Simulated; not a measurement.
**SiCCl+ (quintet): correlated methods under varied settings**

What do other methods and options give for SiCCl+ (quintet) at this geometry, and how long do they take?

Method: the settings change from run to run; program: unnamed code, Gaussian basis.

20 further runs of the same task are left out: 4 that didn't finish, 16 set aside as unsound or not needed.

### 1 The system

The geometry is a PBE0/def2-TZVP stationary point (not a proven minimum) of the parent state, kept for this charge and spin.

3 atoms, charge 1, spin multiplicity 5.

Atoms are counted from 1 here; the program's logs count them from 0.

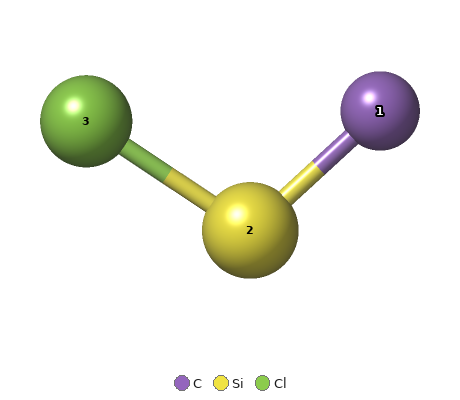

The structure; carbon purple, silicon yellow, chlorine green; atoms are numbered from 1 in the order of the file.

### 2 MP2 on ROHF/cc-pVDZ

Contents of in.yaml:

```yaml
crystal:
  periodic: [false, false, false]
  atoms:
    - {symbol: C, position_ang: [0.000000, -0.896812, 1.818922]}
    - {symbol: Si, position_ang: [0.000000, 0.607235, 0.728623]}
    - {symbol: Cl, position_ang: [0.000000, -0.177225, -1.193419]}
basis:
  gaussian: {orbitals: cc-pVDZ}
total_charge: 1
magnetization: {spin_polarized: false, initial_magnetization: 4}
correlation: {method: mp2, electrons: valence}
```

Run with:

```sh
> dft run in.yaml --threads 1 --pin off --events-out ev --progress --plain --max-ram 2393MiB
```

The program printed:

```text
Functional definition: HF
  name "HF"
  cite "Fock, Z. Phys. 61, 126 (1930) doi:10.1007/BF01340294"
  parent pbe
  exchange = exact_x
  correlation = 0
513 factors; integrals over basis functions are off by at most 8.3e-4 eV
mean field evaluation 1: about -21381.2232 eV, gradient 1.9e1 eV
mean field evaluation 2: about -21381.2295 eV, gradient 1.9e1 eV
mean field evaluation 4: about -21383.6981 eV, gradient 3.8e0 eV
mean field evaluation 8: about -21384.0205 eV, gradient 1.7e-1 eV
mean field evaluation 16: about -21382.7212 eV, gradient 9.1e0 eV
mean field evaluation 32: about -21381.7811 eV, gradient 9.6e-1 eV
mean field -21384.02073277 eV, -785.8482673195 hartree, gradient 2.7e-6 eV, S^2 6.000000; 4 other end points of the search recorded, 0 dependent functions left out
11 core orbitals not correlated: weight in the atoms' cores, before any rotation towards them, 1.000 or more for the frozen orbitals, at most 0.000 for the correlated occupied ones
reference -21384.02073277 eV, -785.8482673195 hartree; 9, 5 occupied and 30, 34 virtual orbitals, 513 factors
second order -6.53283672 eV of doubles, -0.05845437 eV of singles
Total energy: -21390.61202386 eV, -786.0904927993 hartree
```

Wall time 0.75 s (1 thread of Intel Xeon 6975P-C, shared host).

### 3 BCCD(T) on ROHF/STO-3G

in.yaml, as its differences from that of step 2:

```diff
@@ -7,5 +7,6 @@
 basis:
-  gaussian: {orbitals: cc-pVDZ}
+  gaussian: {orbitals: STO-3G}
 total_charge: 1
 magnetization: {spin_polarized: false, initial_magnetization: 4}
-correlation: {method: mp2, electrons: valence}
+correlation: {method: bccd_t, electrons: outside_noble_gas, diis_vectors: 1}
+output: {forces: true}
```

The command is unchanged.

The program printed, shortened:

```text
Functional definition: HF
  name "HF"
  cite "Fock, Z. Phys. 61, 126 (1930) doi:10.1007/BF01340294"
  parent pbe
[...]
254 factors; integrals over basis functions are off by at most 2.2e-5 eV
[...]
mean field -21148.72355064 eV, -777.2012553664 hartree, gradient 2.2e-6 eV, S^2 6.000000; 4 other end points of the search recorded, 0 dependent functions left out
[...]
determinant -21148.72355064 eV, -777.2012553664 hartree, with singles and doubles -21150.58793710 eV, -777.2697703051 hartree
determinant -21146.48373968 eV, -777.1189438319 hartree, with singles and doubles -21148.33332736 eV, -777.1869149253 hartree
determinant -21145.90430767 eV, -777.0976500982 hartree, with singles and doubles -21147.47237684 eV, -777.1552755774 hartree
11 core orbitals not correlated: weight in the atoms' cores, before any rotation towards them, 1.000 or more for the frozen orbitals, at most 0.000 for the correlated occupied ones
reference -21148.72355064 eV, -777.2012553664 hartree; 9, 5 occupied and 3, 7 virtual orbitals, 254 factors
second order -1.23510902 eV of doubles, -0.03856470 eV of singles
cycle   1  -1.84491797 eV  change    1.9e-2 eV  update   2.3e-2
[...]
cycle  27  -1.82777224 eV  change   -1.1e-6 eV  update   1.1e-6
perturbative correction -0.12865538 eV, -0.0047279981 hartree
[...]
Total energy: -21150.67997826 eV, -777.2731527554 hartree
Atom 0 at     0.000000    -0.896812     1.818922 Å, force    -0.000000     0.957658    -0.161784 eV/Å
Atom 1 at     0.000000     0.607235     0.728623 Å, force    -0.000000    -1.234238     0.504970 eV/Å
Atom 2 at     0.000000    -0.177225    -1.193419 Å, force     0.000000     0.276580    -0.343186 eV/Å
Dipole moment:     0.000000     0.423804     0.943578 e Å
```

Run time: 0.63 s. Hardware: 1 thread of Intel Xeon 6975P-C, shared host.

From the report: correlation -1.9564 eV; largest double amplitude 0.06.

### 4 NEVPT2(8,7)/cc-pVDZ

Contents of in.yaml:

```yaml
crystal:
  periodic: [false, false, false]
  atoms:
    - {symbol: C, position_ang: [0.000000, -0.896812, 1.818922]}
    - {symbol: Si, position_ang: [0.000000, 0.607235, 0.728623]}
    - {symbol: Cl, position_ang: [0.000000, -0.177225, -1.193419]}
basis:
  gaussian: {orbitals: cc-pVDZ}
total_charge: 1
magnetization: {spin_polarized: false, initial_magnetization: 4}
correlation: {method: sc_nevpt2, electrons: valence, active_space: {window: {electrons: 8, orbitals: 7}}}
```

Same command.

The program printed, shortened:

```text
Functional definition: HF
  name "HF"
  cite "Fock, Z. Phys. 61, 126 (1930) doi:10.1007/BF01340294"
  parent pbe
[...]
513 factors; integrals over basis functions are off by at most 8.3e-4 eV
[...]
mean field -21384.02073277 eV, -785.8482673195 hartree, gradient 2.7e-6 eV, S^2 6.000000; 4 other end points of the search recorded, 0 dependent functions left out
reference -21384.02073277 eV, -785.8482673195 hartree; 20, 16 occupied and 30, 34 virtual orbitals, 513 factors
state -21384.43650120 eV, -785.8635465276 hartree
state -21384.43650120 eV, -785.8635465276 hartree; corrected -21390.46176707 eV, -786.0849709642 hartree
state -21384.43326636 eV, -785.8634276491 hartree
state -21384.43326636 eV, -785.8634276491 hartree; corrected -21390.49221290 eV, -786.0860898275 hartree
state -21384.43326636 eV, -785.8634276491 hartree; corrected -21390.49221290 eV, -786.0860898275 hartree
WARN: the results are in doubt because another end's mean lies 0.003 eV lower, and its corrected mean 0.030 eV higher
Total energy: -21390.49221290 eV, -786.0860898275 hartree
In doubt: another end's mean lies 0.003 eV lower, and its corrected mean 0.030 eV higher
```

Run time: 3.6 s. Hardware: 1 thread of Intel Xeon 6975P-C, shared host.

From the report: 96 determinants; active occupations 2.00, 1.98, 1.00, 1.00, 1.00, 1.00, 0.02. The program marks this result as in doubt; its last lines say why.

### 5 MP2 on UHF/cc-pVDZ

in.yaml, as its differences from that of step 4:

```diff
@@ -9,3 +9,3 @@
 total_charge: 1
-magnetization: {spin_polarized: false, initial_magnetization: 4}
-correlation: {method: sc_nevpt2, electrons: valence, active_space: {window: {electrons: 8, orbitals: 7}}}
+magnetization: {spin_polarized: true, initial_magnetization: 4}
+correlation: {method: mp2, electrons: outside_noble_gas}
```

Launched as before.

The program printed:

```text
Functional definition: HF
  name "HF"
  cite "Fock, Z. Phys. 61, 126 (1930) doi:10.1007/BF01340294"
  parent pbe
  exchange = exact_x
  correlation = 0
513 factors; integrals over basis functions are off by at most 8.3e-4 eV
mean field evaluation 1: about -21381.4633 eV, gradient 1.5e1 eV
mean field evaluation 2: about -21381.4701 eV, gradient 1.5e1 eV
mean field evaluation 4: about -21383.7565 eV, gradient 3.2e0 eV
mean field evaluation 8: about -21384.1256 eV, gradient 2.0e-1 eV
mean field -21384.12712073 eV, -785.8521770050 hartree, gradient 6.5e-6 eV, S^2 6.014263; 0 other end points of the search recorded, 0 dependent functions left out
11 core orbitals not correlated: weight in the atoms' cores, before any rotation towards them, 1.000 or more for the frozen orbitals, at most 0.000 for the correlated occupied ones
reference -21384.12712073 eV, -785.8521770050 hartree; 9, 5 occupied and 30, 34 virtual orbitals, 513 factors
second order -6.48775343 eV of doubles, -0.00000000 eV of singles
Total energy: -21390.61487416 eV, -786.0905975459 hartree
```

Run time: 0.33 s. Hardware: 1 thread of Intel Xeon 6975P-C, shared host.

From the report: ⟨S²⟩ of the determinant 6.014 (pure quintet: 6.00).

### 6 CCSDT(Q)/B on ROHF/6-31G

Contents of in.yaml:

```yaml
crystal:
  periodic: [false, false, false]
  atoms:
    - {symbol: C, position_ang: [0.000000, -0.896812, 1.818922]}
    - {symbol: Si, position_ang: [0.000000, 0.607235, 0.728623]}
    - {symbol: Cl, position_ang: [0.000000, -0.177225, -1.193419]}
basis:
  gaussian: {orbitals: 6-31G}
total_charge: 1
magnetization: {spin_polarized: false, initial_magnetization: 4}
correlation: {method: ccsdt_q_b, electrons: valence, diis_vectors: 4}
```

The command is unchanged.

The program printed, shortened:

```text
Functional definition: HF
  name "HF"
  cite "Fock, Z. Phys. 61, 126 (1930) doi:10.1007/BF01340294"
  parent pbe
[...]
737 factors; integrals over basis functions are off by at most 6.3e-8 eV
[...]
mean field -21380.77930230 eV, -785.7291469467 hartree, gradient 7.3e-6 eV, S^2 6.000000; 8 other end points of the search recorded, 0 dependent functions left out
[...]
determinant -21380.77930230 eV, -785.7291469467 hartree, with singles and doubles -21384.32343246 eV, -785.8593913279 hartree
determinant -21378.73982949 eV, -785.6541977034 hartree, with singles and doubles -21382.13519683 eV, -785.7789751518 hartree
determinant -21378.56716610 eV, -785.6478524408 hartree, with singles and doubles -21382.10646880 eV, -785.7779194161 hartree
determinant -21378.12024935 eV, -785.6314285534 hartree, with singles and doubles -21381.38976495 eV, -785.7515810353 hartree
11 core orbitals not correlated: weight in the atoms' cores, before any rotation towards them, 1.000 or more for the frozen orbitals, at most 0.000 for the correlated occupied ones
reference -21380.77930230 eV, -785.7291469467 hartree; 9, 5 occupied and 15, 19 virtual orbitals, 737 factors
second order -2.84437164 eV of doubles, -0.04786666 eV of singles
cycle   1  -3.21825559 eV  change   -3.2e-1 eV  update   1.1e-1
[...]
cycle  28  -3.72018028 eV  change   -8.0e-7 eV  update   7.9e-7
perturbative correction -0.00055506 eV, -0.0000203982 hartree
Total energy: -21384.50003764 eV, -785.8658814484 hartree
```

Run time: 7 s. Hardware: 1 thread of Intel Xeon 6975P-C, shared host; peak memory 0.25 GiB.

From the report: correlation -3.7207 eV; T1 0.039; largest double amplitude 0.05.

### 7 All runs side by side

Where basis and cores are those of an earlier UCCSDT(Q)/cc-pVDZ run (-21391.9168 eV), and the state is the same kind, the miss against it is given. † marks a result that the program doubts.

| level | correlated | functions | energy (eV) | from UCCSDT(Q) (meV) | time |
| --- | --- | --- | --- | --- | --- |
| MP2 on ROHF/cc-pVDZ | valence | 50 | -21390.6120 | 1304.7 | 0.75 s |
| BCCD(T) on ROHF/STO-3G | outside noble gas | 23 | -21150.6800 |  | 0.63 s |
| NEVPT2(8,7)/cc-pVDZ † | valence | 50 | -21390.4922 |  | 3.6 s |
| MP2 on UHF/cc-pVDZ | outside noble gas | 50 | -21390.6149 | 1301.9 | 0.33 s |
| CCSDT(Q)/B on ROHF/6-31G | valence | 35 | -21384.5000 |  | 7 s |

### 8 Results

```
quantity                          value
    runs                              5
quickest     MP2 on UHF/cc-pVDZ, 0.33 s
 slowest  CCSDT(Q)/B on ROHF/6-31G, 7 s
```

In words: Total energies in different bases, with other cores or another treatment of relativity can't be set against each other. CCSDT(Q)/B on ROHF/6-31G took 21 times as long as MP2 on UHF/cc-pVDZ; the jobs differ in more than the method. Among the correlated runs with a miss given, it spans +1302 to +1305 meV.
